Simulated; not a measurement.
# HF: geometry relaxation

System: HF.
Method: RKS PBE0-D4/def2-TZVP.

Figures and captions count atoms from 1; the log counts them from 0 in places.

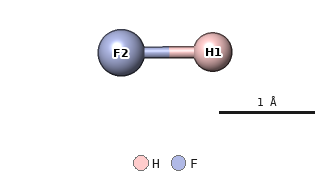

*The starting structure (ball-and-stick view, seen on its broad side; atoms are numbered from 1 in the order of the input).*

Bond lengths as drawn: F–H 0.96 Å.

### Input
```yaml
crystal:
  periodic: [false, false, false]
  atoms:
    - {symbol: H, position_ang: [0.527082, -0.088961, 1.671417]}
    - {symbol: F, position_ang: [1.459620, -0.236290, 1.862490]}
basis:
  gaussian: {orbitals: def2-TZVP}
hamiltonian: {xc: pbe0, dispersion: d4}
relax: {f_tol: 0.005, max_steps: 200}
```

Run on 8 threads of Arm Neoverse V2, 108 GiB of memory available, shared host.

Launch command:
```bash
dft run in.yaml --threads 8 --pin off --events-out ev --progress --plain --max-ram 19148MiB
```

### Log
```
Functional definition: PBE0
  name "PBE0"
  cite "Adamo & Barone, J. Chem. Phys. 110, 6158 (1999) doi:10.1063/1.478522"
  cite "Perdew, Burke & Ernzerhof, Phys. Rev. Lett. 77, 3865 (1996) doi:10.1103/PhysRevLett.77.3865"
  parent pbe
  parameter a = 0.25
  parameter kappa = 0.804
  parameter beta = 0.06672455060314922
  exchange = (1 - a)*pbe_x(kappa = kappa, mu = beta*pi^2/3) + a*exact_x
  correlation = pbe_c(beta = beta)
200 factors; their error is unknown
mean field evaluation 1: about -2730.3586 eV, gradient 3.1e1 eV
mean field evaluation 2: about -2728.9165 eV, gradient 4.7e1 eV
mean field evaluation 4: about -2731.7380 eV, gradient 1.5e-1 eV
mean field evaluation 8: about -2731.7506 eV, gradient 1.4e-3 eV
mean field -2731.75057402 eV, -100.3899819483 hartree, gradient 7.4e-6 eV, S^2 0.000000; 0 other end points of the search recorded, 0 dependent functions left out
the calculation of the forces begins
reference -2731.75058304 eV, -100.3899822796 hartree; 5, 5 occupied and 32, 32 virtual orbitals, 200 factors
relax step   1: F+E_penalty+E_count = -2731.75210144 eV  Δ(F+E_penalty+E_count) = +0.000e0 eV  max|allowed force component| = 2.176e0 eV/Å  Δτ_max = 0.0000 Å  (21 SCF iters, accepted)
these checks for a lower state are left out or cut short: starts, cluster_reference, orbital_swaps, neighbouring_geometries, increment
200 factors; their error is unknown
mean field evaluation 16: about -2731.7988 eV, gradient 1.9e-1 eV
mean field -2731.79880534 eV, -100.3917544163 hartree, gradient 2.5e-5 eV, S^2 0.000000; 0 other end points of the search recorded, 0 dependent functions left out
the calculation of the forces begins
reference -2731.79881392 eV, -100.3917547317 hartree; 5, 5 occupied and 32, 32 virtual orbitals, 200 factors
relax step   2: F+E_penalty+E_count = -2731.80032187 eV  Δ(F+E_penalty+E_count) = -4.822e-2 eV  max|allowed force component| = 5.601e-1 eV/Å  Δτ_max = 0.0167 Å  (24 SCF iters, accepted)
these checks for a lower state are left out or cut short: starts, cluster_reference, orbital_swaps, neighbouring_geometries, increment
200 factors; their error is unknown
mean field -2731.80165865 eV, -100.3918592736 hartree, gradient 2.5e-5 eV, S^2 0.000000; 0 other end points of the search recorded, 0 dependent functions left out
the calculation of the forces begins
reference -2731.80166707 eV, -100.3918595830 hartree; 5, 5 occupied and 32, 32 virtual orbitals, 200 factors
relax step   3: F+E_penalty+E_count = -2731.80317156 eV  Δ(F+E_penalty+E_count) = -2.850e-3 eV  max|allowed force component| = 6.908e-2 eV/Å  Δτ_max = 0.0055 Å  (25 SCF iters, accepted)
these checks for a lower state are left out or cut short: starts, cluster_reference, orbital_swaps, neighbouring_geometries, increment
200 factors; their error is unknown
mean field evaluation 32: about -2731.8017 eV, gradient 1.9e-1 eV
mean field -2731.80169186 eV, -100.3918604940 hartree, gradient 2.5e-5 eV, S^2 0.000000; 0 other end points of the search recorded, 0 dependent functions left out
the calculation of the forces begins
reference -2731.80170030 eV, -100.3918608044 hartree; 5, 5 occupied and 32, 32 virtual orbitals, 200 factors
relax step   4: F+E_penalty+E_count = -2731.80320532 eV  Δ(F+E_penalty+E_count) = -3.376e-5 eV  max|allowed force component| = 3.003e-2 eV/Å  Δτ_max = 0.0008 Å  (25 SCF iters, accepted)
these checks for a lower state are left out or cut short: starts, cluster_reference, orbital_swaps, neighbouring_geometries, increment
200 factors; their error is unknown
mean field -2731.80169997 eV, -100.3918607921 hartree, gradient 2.5e-5 eV, S^2 0.000000; 0 other end points of the search recorded, 0 dependent functions left out
the calculation of the forces begins
reference -2731.80170840 eV, -100.3918611022 hartree; 5, 5 occupied and 32, 32 virtual orbitals, 200 factors
relax step   5: F+E_penalty+E_count = -2731.80321326 eV  Δ(F+E_penalty+E_count) = -7.943e-6 eV  max|allowed force component| = 6.458e-5 eV/Å  Δτ_max = 0.0003 Å  (25 SCF iters, accepted)
200 factors; their error is unknown
mean field evaluation 64: about -2731.8017 eV, gradient 6.9e-6 eV
```

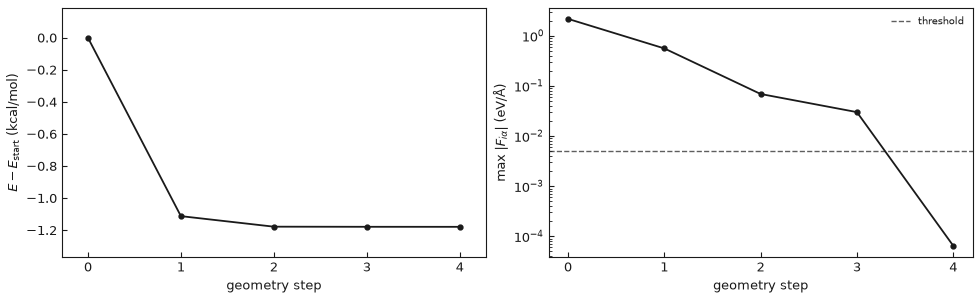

*Progress of the relaxation, step by step (the first geometry is step 0 here and step 1 in the log).*

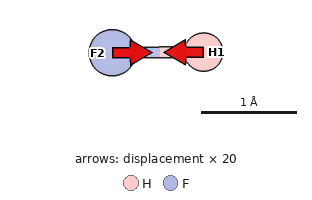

*The starting structure with the displacements as red arrows, magnified 20 times (ball-and-stick view, seen at a tilt). The two geometries are laid on each other by the best rigid fit.*

The energy falls by 1.18 kcal/mol in 4 geometry steps. The largest force component goes from 2.2 to under 0.0001 eV/Å. The largest moves after the best rigid fit, 0.022 Å, are those of H1 and F2. Largest moves by element: H 0.022 Å, F 0.022 Å. Among the contacts that change: H1–F2 0.963 → 0.920 Å. (Atoms are counted from 1 in the order of the input.)

```
mean field -2731.80169997 eV, -100.3918607921 hartree, gradient 2.5e-5 eV, S^2 0.000000; 1 other end points of the search recorded, 0 dependent functions left out
the calculation of the forces begins
reference -2731.80170840 eV, -100.3918611022 hartree; 5, 5 occupied and 32, 32 virtual orbitals, 200 factors
Total energy: -2731.80322170 eV, -100.3919167147 hartree
Atom 0 at     0.547989    -0.092264     1.675701 Å, force     0.000065    -0.000010     0.000013 eV/Å
Atom 1 at     1.438713    -0.232987     1.858206 Å, force    -0.000065     0.000010    -0.000013 eV/Å
Dipole moment:    -0.388047     0.061306    -0.079509 e Å
```

### Trajectory as extended XYZ (Å, eV, eV/Å), 5 frames, from step=1 to step=5
```
2
Properties=species:S:1:pos:R:3:forces:R:3 step=1 energy=-2731.75210
H     0.5271   -0.0890    1.6714    2.1761  -0.3438   0.4459
F     1.4596   -0.2363    1.8625   -2.1761   0.3438  -0.4459
2
Properties=species:S:1:pos:R:3:forces:R:3 step=2 energy=-2731.80032
H     0.5432   -0.0915    1.6747    0.5601  -0.0885   0.1148
F     1.4435   -0.2337    1.8592   -0.5601   0.0885  -0.1148
2
Properties=species:S:1:pos:R:3:forces:R:3 step=3 energy=-2731.80317
H     0.5486   -0.0924    1.6758   -0.0691   0.0109  -0.0142
F     1.4381   -0.2329    1.8581    0.0691  -0.0109   0.0142
2
Properties=species:S:1:pos:R:3:forces:R:3 step=4 energy=-2731.80321
H     0.5477   -0.0922    1.6757    0.0300  -0.0047   0.0062
F     1.4390   -0.2330    1.8583   -0.0300   0.0047  -0.0062
2
Properties=species:S:1:pos:R:3:forces:R:3 step=5 energy=-2731.80321
H     0.5480   -0.0923    1.6757    0.0001   0.0000   0.0000
F     1.4387   -0.2330    1.8582   -0.0001   0.0000   0.0000
```

### Summary

| quantity | value |
| --- | --- |
| outcome | converged |
| total energy | −2731.8032 eV |
| mean-field energy | −2731.8017 eV |
| dispersion energy | −0.0015 eV |
| SCF solution under orbital rotations | stable |
| largest force (length of the vector) at the end | under 0.001 eV/Å |
| dipole moment | 1.93 D |
| peak memory | 0.61 GiB |

The PBE0-D4/def2-TZVP relaxation behind this (2 atoms in its input) needed 0.5 s on 8 threads of Arm Neoverse V2. The machine was shared, so the time is rough. The program was a development build.
